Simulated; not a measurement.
## Run report: Ti12H14N17, geometry relaxation (part 1 of 4)

Ti12H14N17 (slab, 43 atoms in the cell), computed with DFT PBE+D3(BJ), scalar-relativistic, plane waves, PAW, spin-polarised.

The structure derives from an entry of the Crystallography Open Database. The input holds or restrains some coordinates. Forces given for the steps count only the free coordinates. It belongs to a series of runs on one base structure; here: 1 NH2 a cell, anchor, over a top H site.

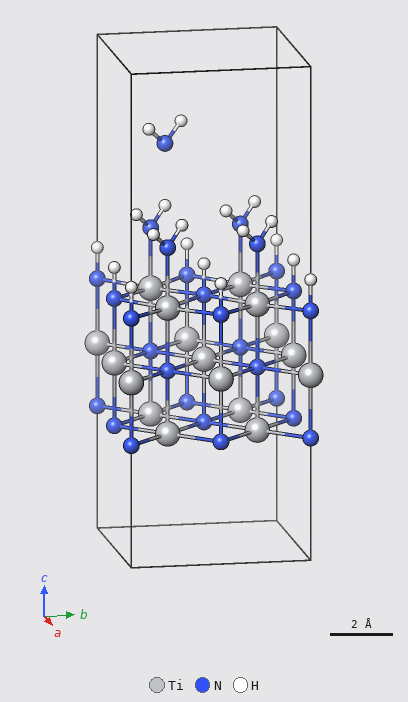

The structure as given in the input (ball-and-stick view of the cell of the calculation, with the vacuum cut short, seen slightly off an axis). An atom can appear more than once, as a periodic image.

Key numbers

| quantity | value |
| --- | --- |
| outcome | converged under the restraints of the input |
| electrons treated | 243 |
| free energy | −36792.2716 eV |
| work function, top face | 2.83 eV |
| work function, bottom face | 2.24 eV |
| Fermi energy | 3.052 eV |
| gap on the k-point mesh | none (metallic) |
| net moment of the cell | 0.00 μB |
| integrated absolute moment | 0.00 μB |
| final volume | 907.35 Å³ |
| work function (upper face) | 2.83 eV |
| largest force (length of the vector) at the end, held atoms and coordinates included | 2.174 eV/Å |
| hardware | 8 threads of Intel Xeon (Granite Rapids), 32 GiB of memory available, shared host |
| wall time | 8.6 min (CPU time 66 min) |
| peak memory | 5.5 GiB |

Notes

Warnings of the run: some starting moments were not kept.

Input file
```yaml
crystal:
  lattice:
    - [5.9476498272, 0.0, 0.0]
    - [0.0, 5.9476498272, 0.0]
    - [0.0, 0.0, 25.6498962464]
  atoms:
    - { symbol: Ti, position: [0.25, 0.25, 0.3118920998] }
    - { symbol: Ti, position: [0.25, 0.75, 0.3118920998] }
    - { symbol: Ti, position: [0.75, 0.25, 0.3118920998] }
    - { symbol: Ti, position: [0.75, 0.75, 0.3118920998] }
    - { symbol: "N", position: [0.5, 0.5, 0.3118920998] }
    - { symbol: "N", position: [0.5, 0.0, 0.3118920998] }
    - { symbol: "N", position: [0.0, 0.5, 0.3118920998] }
    - { symbol: "N", position: [0.0, 0.0, 0.3118920998] }
    - { symbol: Ti, position: [0.5, 0.5, 0.3938733968] }
    - { symbol: Ti, position: [0.5, 0.0, 0.3938733968] }
    - { symbol: Ti, position: [0.0, 0.5, 0.3938733968] }
    - { symbol: Ti, position: [0.0, 0.0, 0.3938733968] }
    - { symbol: "N", position: [0.75, 0.75, 0.3938733968] }
    - { symbol: "N", position: [0.75, 0.25, 0.3938733968] }
    - { symbol: "N", position: [0.25, 0.75, 0.3938733968] }
    - { symbol: "N", position: [0.25, 0.25, 0.3938733968] }
    - { symbol: Ti, position: [0.75, 0.75, 0.4758008364] }
    - { symbol: Ti, position: [0.75, 0.25, 0.4758008364] }
    - { symbol: Ti, position: [0.25, 0.75, 0.4758008364] }
    - { symbol: Ti, position: [0.25, 0.25, 0.4758008364] }
    - { symbol: "N", position: [0.0, 0.0, 0.4776396078] }
    - { symbol: "N", position: [0.0, 0.5, 0.4776396078] }
    - { symbol: "N", position: [0.5, 0.0, 0.4776396078] }
    - { symbol: "N", position: [0.5, 0.5, 0.4776396078] }
    - { symbol: "N", position: [0.75, 0.75, 0.5544090293] }
    - { symbol: "N", position: [0.75, 0.25, 0.5544090293] }
    - { symbol: "N", position: [0.25, 0.75, 0.5544090293] }
    - { symbol: "N", position: [0.25, 0.25, 0.5544090293] }
    - { symbol: H, position: [0.6515719236, 0.8483149807, 0.5775428926] }
    - { symbol: H, position: [0.6515719236, 0.3483149807, 0.5775428926] }
    - { symbol: H, position: [0.1515719236, 0.8483149807, 0.5775428926] }
    - { symbol: H, position: [0.1515719236, 0.3483149807, 0.5775428926] }
    - { symbol: H, position: [0.8484280764, 0.6516850193, 0.5775428926] }
    - { symbol: H, position: [0.8484280764, 0.1516850193, 0.5775428926] }
    - { symbol: H, position: [0.3484280764, 0.6516850193, 0.5775428926] }
    - { symbol: H, position: [0.3484280764, 0.1516850193, 0.5775428926] }
    - { symbol: H, position: [0.0, 0.0, 0.5181141578] }
    - { symbol: H, position: [0.0, 0.5, 0.5181141578] }
    - { symbol: H, position: [0.5, 0.0, 0.5181141578] }
    - { symbol: H, position: [0.5, 0.5, 0.5181141578] }
    - { symbol: "N", position: [0.1515719236, 0.3483149807, 0.6582449734], spin: 1.0 }
    - { symbol: H, position: [0.0649222892, 0.4543843734, 0.6821768957] }
    - { symbol: H, position: [0.238221558, 0.242245588, 0.6821768957] }
basis:
  ecutwfc: 420
kpoints:
  mp_grid: { grid: [3, 3, 1] }
hamiltonian:
  xc: pbe
  dispersion: d3bj
scf:
  occupations: { method: gaussian, width: 0.1 }
output:
  forces: true
  eigenvalues: true
  populations: true
magnetization:
  spin_polarized: true
relax:
  adjacent_minimum: "off"
  f_tol: 0.04
  max_steps: 100
  constraints: [{ sites: [0, 1, 2, 3, 4, 5, 6, 7, 8, 9, 10, 11, 12, 13, 14, 15] }]
efield:
  axis: 3
  dipole_correction: true
  ramp_width: 0.04
```

Run as:
```bash
dft run input.yaml --threads 8 --pin off --max-ram 20480MiB --backend cpu --events-out ev --progress --plain --runs-dir out
```

Log
```
Engine: dft, x86_64-unknown-linux-gnu
Pseudopotentials: kind: paw
Pseudopotential: Ti, paw, valence charge 12, recommended cutoff 420 eV (normal), Ti.paw
Pseudopotential: N, paw, valence charge 5, recommended cutoff 420 eV (normal), N.paw
Pseudopotential: H, paw, valence charge 1, recommended cutoff 420 eV (normal), H.paw
Functional definition: PBE
  parameter kappa = 0.804
  parameter beta = 0.06672455060314922
  exchange = pbe_x(kappa = kappa, mu = beta*pi^2/3)
  correlation = pbe_c(beta = beta)
Crystal: 43 atoms, lattice volume = 907.353 Å³
Basis set: ecut = 420 eV, 17661 PW (Γ), exchange–correlation on 80×80×360 points (8 copies of the dense FFT grid, shifted against one another)
Bands: 165, of which v1, the nominal top of the filled ones, is band 122 counted from 1 (121 counted from 0)
Symmetry: 1 space group operations
k-points: 5 of 9 (time reversal used)
Non-local potential: Ti, projectors of the file, l = 0: 3, l = 1: 2, l = 2: 3, l = 3: 1
Non-local potential: N, projectors of the file, l = 0: 2, l = 1: 2, l = 2: 1
Non-local potential: H, projectors of the file, l = 0: 2, l = 1: 1
PAW form: soft (Blöchl's): semilocal exchange-correlation on the pseudo side does not see the compensation charge
PAW one-centre angular grid: Ti, 590 points (default); XC on 64 Gauss nodes
PAW one-centre angular grid: N, 110 points (default); XC on 64 Gauss nodes
PAW one-centre angular grid: H, 110 points (default); XC on 64 Gauss nodes
Starting moments: Σ|m| = 1 μB on 1 of 43 sites
Initial wavefunctions: pseudopotential atomic-orbital guess
Functional: x = pbe(κ = 0.804, μ = 0.2195149727645171), c = pbe(β = 0.06672455060314922)
SCF iter   1: F=—  HF=-36829.930297 eV  |F-HF|=—  |Δ(HF+E_count)|=         —  Δρ=6.14e-2 (↑6.01e-2 ↓6.14e-2)  dr2=1.87e2  dr2_m=1.90e-1  M=0.658 μB ∫|m|=0.748 μB  β_m=0.88  ethr=3.10e-3  p=0.000 e·Å  D=3.97e-6 V/Å  ΔV_dip=-0.00 eV  dr2_dipole=3.50e-1  V_vac-E_F(+/−)=7.82/7.82 eV  ⟨swp⟩=7.1  Hψ=8465  notcnv=0  defer=12
Mixer restart at iter 1: flushing history
efield: sawtooth ramp at fractional position 0.9770 (placed from the atoms, in the widest stretch of the axis that holds none; the zero of the levels goes with the place), width 0.0400; the density the first Hamiltonian is built on has a dipole p = 0.000 e·Å; the dipole correction subtracts the counter field D = 3.97e-6 V/Å, which shifts the + side's vacuum level by -0.00 eV against the − side's; the planar-averaged density in the ramp window peaks in size at 6.2e-6 e/Å³
preconditioner: auto → LDOS  [metal: Δε(μ)=0.093 eV  Ē_g=11.381 eV  σ=0.100 eV  W_gap=0.46  n_scr=148 (ndim 8)  ℏωp=14.9 eV  f_vac=0.565  D(μ)=14.98/eV (n_scr^D=86)]
spin=Collinear: LDOS preconditioning applied to the charge; magnetization (m = ρ↑ − ρ↓) channel mixes plain (no charge-response kernel on spin).
SCF iter   2: F=—  HF=-36796.001415 eV  |F-HF|=—  |Δ(HF+E_count)|=    3.39e1  Δρ=2.58e-2 (↑2.52e-2 ↓2.58e-2)  dr2=3.70e1  dr2_m=6.65e-2  M=0.925 μB ∫|m|=0.996 μB  β_m=0.30  ethr=3.10e-3  p=-0.354 e·Å  D=-7.05e-2 V/Å  ΔV_dip=1.81 eV  dr2_dipole=7.40e-2  V_vac-E_F(+/−)=6.69/4.89 eV  ⟨swp⟩=3.9  Hψ=3670  notcnv=0  defer=338  κ⁻¹=1.0e0(r=1)
preconditioner: auto → Resta (q_TF=auto, 2.190 Å⁻¹)  ε∞=3.3  [insulator: Δε(μ)=0.122 eV  Ē_g=9.902 eV  σ=0.100 eV  W_gap=0.54  n_scr=148 (ndim 8)  ℏωp=14.9 eV  f_vac=0.574  D(μ)=9.04/eV (n_scr^D=38)  ε∞_Penn≈3.3  vacuum switching on, ρ_ref=7.1e-3 e/Å³]
spin=Collinear: Resta preconditioning applied to the charge; magnetization (m = ρ↑ − ρ↓) channel mixes plain (no charge-response kernel on spin).
density mixer auto → broyden: gapped, with many states about μ (density of states about μ 1.01 of a free-electron gas's, 148 screened modes)
SCF iter   3: F=—  HF=-36790.516037 eV  |F-HF|=—  |Δ(HF+E_count)|=    5.49e0  Δρ=1.38e-2 (↑1.36e-2 ↓1.38e-2)  dr2=4.42e0  dr2_m=1.69e-2  M=0.975 μB ∫|m|=1.060 μB  β_m=0.94  ethr=3.10e-3  p=-0.294 e·Å  D=-5.87e-2 V/Å  ΔV_dip=1.50 eV  dr2_dipole=3.98e-1  V_vac-E_F(+/−)=4.41/2.91 eV  ⟨swp⟩=4.3  Hψ=3534  notcnv=0  defer=342  κ⁻¹=6.0e-2(r=2)
SCF iter   4: F=—  HF=-36790.100698 eV  |F-HF|=—  |Δ(HF+E_count)|=   4.15e-1  Δρ=1.05e-2 (↑9.45e-3 ↓1.05e-2)  dr2=7.37e0  dr2_m=5.28e-2  M=0.637 μB ∫|m|=0.747 μB  β_m=1.00  ethr=1.82e-3  p=-0.055 e·Å  D=-1.09e-2 V/Å  ΔV_dip=0.28 eV  dr2_dipole=2.30e0  V_vac-E_F(+/−)=3.59/3.31 eV  ⟨swp⟩=3.0  Hψ=2087  notcnv=0  defer=325  κ⁻¹=5.8e-2(r=3)
SCF iter   5: F=—  HF=-36790.207138 eV  |F-HF|=—  |Δ(HF+E_count)|=   1.06e-1  Δρ=8.16e-3 (↑8.02e-3 ↓8.16e-3)  dr2=2.66e0  dr2_m=6.33e-3  M=0.754 μB ∫|m|=0.846 μB  β_m=1.00  ethr=1.82e-3  p=-0.221 e·Å  D=-4.41e-2 V/Å  ΔV_dip=1.13 eV  dr2_dipole=2.76e-1  V_vac-E_F(+/−)=3.98/2.85 eV  ⟨swp⟩=2.9  Hψ=1909  notcnv=0  defer=336  κ⁻¹=1.7e-2(r=4)
SCF iter   6: F=—  HF=-36790.174476 eV  |F-HF|=—  |Δ(HF+E_count)|=   3.27e-2  Δρ=6.84e-3 (↑5.66e-3 ↓6.84e-3)  dr2=1.74e0  dr2_m=2.60e-2  M=0.549 μB ∫|m|=0.655 μB  β_m=1.00  ethr=1.09e-3  p=-0.184 e·Å  D=-3.67e-2 V/Å  ΔV_dip=0.94 eV  dr2_dipole=5.71e-1  V_vac-E_F(+/−)=3.80/2.86 eV  ⟨swp⟩=2.6  Hψ=2040  notcnv=0  defer=333  κ⁻¹=1.7e-3(r=5)
SCF iter   7: F=—  HF=-36790.360081 eV  |F-HF|=—  |Δ(HF+E_count)|=         —  Δρ=3.85e-3 (↑3.85e-3 ↓3.76e-3)  dr2=4.20e-1  dr2_m=4.09e-4  M=0.626 μB ∫|m|=0.705 μB  β_m=1.00  ethr=7.14e-4  p=-0.328 e·Å  D=-6.54e-2 V/Å  ΔV_dip=1.68 eV  dr2_dipole=1.80e-2  V_vac-E_F(+/−)=4.36/2.68 eV  ⟨swp⟩=2.0  Hψ=2436  notcnv=0  defer=333  κ⁻¹=1.7e-3(r=5)
SCF iter   8: F=—  HF=-36790.373453 eV  |F-HF|=—  |Δ(HF+E_count)|=   1.34e-2  Δρ=1.94e-3 (↑1.94e-3 ↓1.92e-3)  dr2=1.85e-1  dr2_m=1.40e-5  M=0.581 μB ∫|m|=0.660 μB  β_m=1.00  ethr=1.73e-4  p=-0.353 e·Å  D=-7.04e-2 V/Å  ΔV_dip=1.81 eV  dr2_dipole=4.51e-2  V_vac-E_F(+/−)=4.34/2.53 eV  ⟨swp⟩=2.0  Hψ=2137  notcnv=0  defer=334  κ⁻¹=2.7e-4(r=6)
SCF iter   9: F=—  HF=-36790.357393 eV  |F-HF|=—  |Δ(HF+E_count)|=   1.61e-2  Δρ=4.17e-3 (↑1.45e-3 ↓4.17e-3)  dr2=9.01e-1  dr2_m=2.91e-2  M=0.829 μB ∫|m|=0.894 μB  β_m=1.00  ethr=7.63e-5  p=-0.451 e·Å  D=-8.99e-2 V/Å  ΔV_dip=2.31 eV  dr2_dipole=3.65e-1  V_vac-E_F(+/−)=4.64/2.33 eV  ⟨swp⟩=2.3  Hψ=2301  notcnv=0  defer=336  κ⁻¹=2.6e-4(r=7)
SCF iter  10: F=—  HF=-36790.352676 eV  |F-HF|=—  |Δ(HF+E_count)|=   4.72e-3  Δρ=2.18e-3 (↑7.46e-4 ↓2.18e-3)  dr2=2.40e-1  dr2_m=7.20e-3  M=0.735 μB ∫|m|=0.808 μB  β_m=1.00  ethr=7.63e-5  p=-0.426 e·Å  D=-8.49e-2 V/Å  ΔV_dip=2.18 eV  dr2_dipole=1.10e-1  V_vac-E_F(+/−)=4.46/2.29 eV  ⟨swp⟩=1.3  Hψ=1860  notcnv=0  defer=332  κ⁻¹=2.1e-5(r=8)
SCF iter  11: F=—  HF=-36790.373546 eV  |F-HF|=—  |Δ(HF+E_count)|=   2.09e-2  Δρ=3.03e-4 (↑2.80e-4 ↓3.03e-4)  dr2=3.28e-3  dr2_m=1.38e-5  M=0.662 μB ∫|m|=0.743 μB  β_m=1.00  ethr=7.63e-5  p=-0.375 e·Å  D=-7.48e-2 V/Å  ΔV_dip=1.92 eV  dr2_dipole=3.13e-5  V_vac-E_F(+/−)=4.24/2.33 eV  ⟨swp⟩=2.0  Hψ=2178  notcnv=0  defer=332  κ⁻¹=1.2e-5(r=8)
SCF iter  12: F=—  HF=-36790.374656 eV  |F-HF|=—  |Δ(HF+E_count)|=   1.11e-3  Δρ=1.97e-4 (↑1.97e-4 ↓1.95e-4)  dr2=1.45e-3  dr2_m=3.11e-6  M=0.658 μB ∫|m|=0.739 μB  β_m=1.00  ethr=1.35e-6  p=-0.369 e·Å  D=-7.37e-2 V/Å  ΔV_dip=1.89 eV  dr2_dipole=7.94e-5  V_vac-E_F(+/−)=4.21/2.32 eV  ⟨swp⟩=2.1  Hψ=2625  notcnv=0  defer=332  κ⁻¹=1.0e-5(r=8)
SCF iter  13: F=—  HF=-36790.375132 eV  |F-HF|=—  |Δ(HF+E_count)|=   4.76e-4  Δρ=1.25e-4 (↑1.06e-4 ↓1.25e-4)  dr2=5.20e-4  dr2_m=7.00e-6  M=0.663 μB ∫|m|=0.743 μB  β_m=1.00  ethr=5.98e-7  p=-0.367 e·Å  D=-7.32e-2 V/Å  ΔV_dip=1.88 eV  dr2_dipole=1.14e-4  V_vac-E_F(+/−)=4.19/2.31 eV  ⟨swp⟩=2.0  Hψ=2086  notcnv=0  defer=332  κ⁻¹=1.5e-5(r=8)
SCF iter  14: F=—  HF=-36790.375389 eV  |F-HF|=—  |Δ(HF+E_count)|=   2.56e-4  Δρ=4.16e-5 (↑3.95e-5 ↓4.16e-5)  dr2=8.30e-5  dr2_m=1.17e-7  M=0.661 μB ∫|m|=0.742 μB  β_m=1.00  ethr=2.14e-7  p=-0.362 e·Å  D=-7.22e-2 V/Å  ΔV_dip=1.85 eV  dr2_dipole=1.95e-8  V_vac-E_F(+/−)=4.16/2.31 eV  ⟨swp⟩=2.4  Hψ=2250  notcnv=0  defer=332  κ⁻¹=8.2e-6(r=8)
SCF iter  15: F=—  HF=-36790.375412 eV  |F-HF|=—  |Δ(HF+E_count)|=   2.34e-5  Δρ=7.35e-5 (↑2.36e-5 ↓7.35e-5)  dr2=2.62e-4  dr2_m=1.13e-5  M=0.664 μB ∫|m|=0.744 μB  β_m=1.00  ethr=3.42e-8  p=-0.362 e·Å  D=-7.22e-2 V/Å  ΔV_dip=1.85 eV  dr2_dipole=8.12e-5  V_vac-E_F(+/−)=4.15/2.30 eV  ⟨swp⟩=2.2  Hψ=2350  notcnv=0  defer=332  κ⁻¹=7.6e-6(r=8)
SCF iter  16: F=—  HF=-36790.375417 eV  |F-HF|=—  |Δ(HF+E_count)|=   4.76e-6  Δρ=2.57e-5 (↑1.61e-5 ↓2.57e-5)  dr2=3.70e-5  dr2_m=1.16e-6  M=0.661 μB ∫|m|=0.742 μB  β_m=1.00  ethr=1.65e-8  p=-0.362 e·Å  D=-7.22e-2 V/Å  ΔV_dip=1.85 eV  dr2_dipole=9.45e-6  V_vac-E_F(+/−)=4.15/2.30 eV  ⟨swp⟩=19.5  Hψ=10752  notcnv=0  κ⁻¹=2.2e-6(r=8)
SCF iter  17: F=—  HF=-36790.375421 eV  |F-HF|=—  |Δ(HF+E_count)|=   3.90e-6  Δρ=3.30e-5 (↑1.04e-5 ↓3.30e-5)  dr2=6.11e-5  dr2_m=2.32e-6  M=0.662 μB ∫|m|=0.742 μB  β_m=1.00  ethr=1.52e-8  p=-0.362 e·Å  D=-7.22e-2 V/Å  ΔV_dip=1.85 eV  dr2_dipole=2.27e-5  V_vac-E_F(+/−)=4.15/2.30 eV  ⟨swp⟩=7.0  Hψ=4571  notcnv=0  κ⁻¹=4.8e-6(r=8)
SCF iter  18: F=—  HF=-36790.375421 eV  |F-HF|=—  |Δ(HF+E_count)|=   8.18e-7  Δρ=1.80e-5 (↑4.49e-6 ↓1.80e-5)  dr2=1.32e-5  dr2_m=5.82e-7  M=0.659 μB ∫|m|=0.739 μB  β_m=1.00  ethr=1.52e-8  p=-0.362 e·Å  D=-7.23e-2 V/Å  ΔV_dip=1.85 eV  dr2_dipole=5.69e-6  V_vac-E_F(+/−)=4.15/2.30 eV  ⟨swp⟩=4.8  Hψ=4499  notcnv=0  κ⁻¹=5.3e-6(r=8)
SCF iter  19: F=—  HF=-36790.375422 eV  |F-HF|=—  |Δ(HF+E_count)|=   4.91e-7  Δρ=3.28e-5 (↑4.16e-6 ↓3.28e-5)  dr2=4.38e-5  dr2_m=2.17e-6  M=0.658 μB ∫|m|=0.739 μB  β_m=1.00  ethr=5.44e-9  p=-0.362 e·Å  D=-7.23e-2 V/Å  ΔV_dip=1.85 eV  dr2_dipole=1.63e-5  V_vac-E_F(+/−)=4.15/2.30 eV  ⟨swp⟩=3.0  Hψ=3002  notcnv=0  κ⁻¹=1.0e-4(r=8)
SCF iter  20: F=—  HF=-36790.375422 eV  |F-HF|=—  |Δ(HF+E_count)|=   1.53e-7  Δρ=2.39e-5 (↑3.03e-6 ↓2.39e-5)  dr2=2.45e-5  dr2_m=1.14e-6  M=0.659 μB ∫|m|=0.739 μB  β_m=1.00  ethr=5.44e-9  p=-0.362 e·Å  D=-7.23e-2 V/Å  ΔV_dip=1.85 eV  dr2_dipole=9.57e-6  V_vac-E_F(+/−)=4.15/2.30 eV  ⟨swp⟩=2.0  Hψ=3670  notcnv=0  κ⁻¹=1.4e-5(r=8)
SCF iter  21: F=-36790.375421 eV  HF=-36790.375422 eV  |F-HF|=1.67e-7  |Δ(HF+E_count)|=   1.77e-7  Δρ=1.80e-6 (↑7.26e-7 ↓1.80e-6)  dr2=1.63e-7  dr2_m=5.59e-9  M=0.660 μB ∫|m|=0.740 μB  ethr=5.44e-9  p=-0.363 e·Å  D=-7.23e-2 V/Å  ΔV_dip=1.85 eV  dr2_dipole=6.07e-8  V_vac-E_F(+/−)=4.15/2.30 eV  ⟨swp⟩=3.3  Hψ=2772  notcnv=0
SCF 1 converged in 21 iterations: F = -36790.375421 eV  dr2 = 1.63e-7
  greatest PAW one-centre occupation: 0.999 electrons in one spin orbital (limit 2), on the Ti atom at site 16 (counted from 0), in its partial waves of l = 0
relax step   1: F+E_penalty+E_count = -36790.37542149 eV  Δ(F+E_penalty+E_count) = +0.000e0 eV  max|allowed force component| = 1.513e0 eV/Å  Δτ_max = 0.0000 Å  (21 SCF iters, dr2 threshold 4.00e-5 eV, accepted)
Initial density: handed on by an earlier stage of this run
Starting moments: Σ|m| = 1 μB on 1 of 43 sites; this step starts from the density that it was given
Initial wavefunctions: those handed on with the density
iter 1 solved again at ethr=1.73e-4 eV; its pass at ethr=3.10e-3 eV (dr2=4.21e-1 eV) is discarded
```
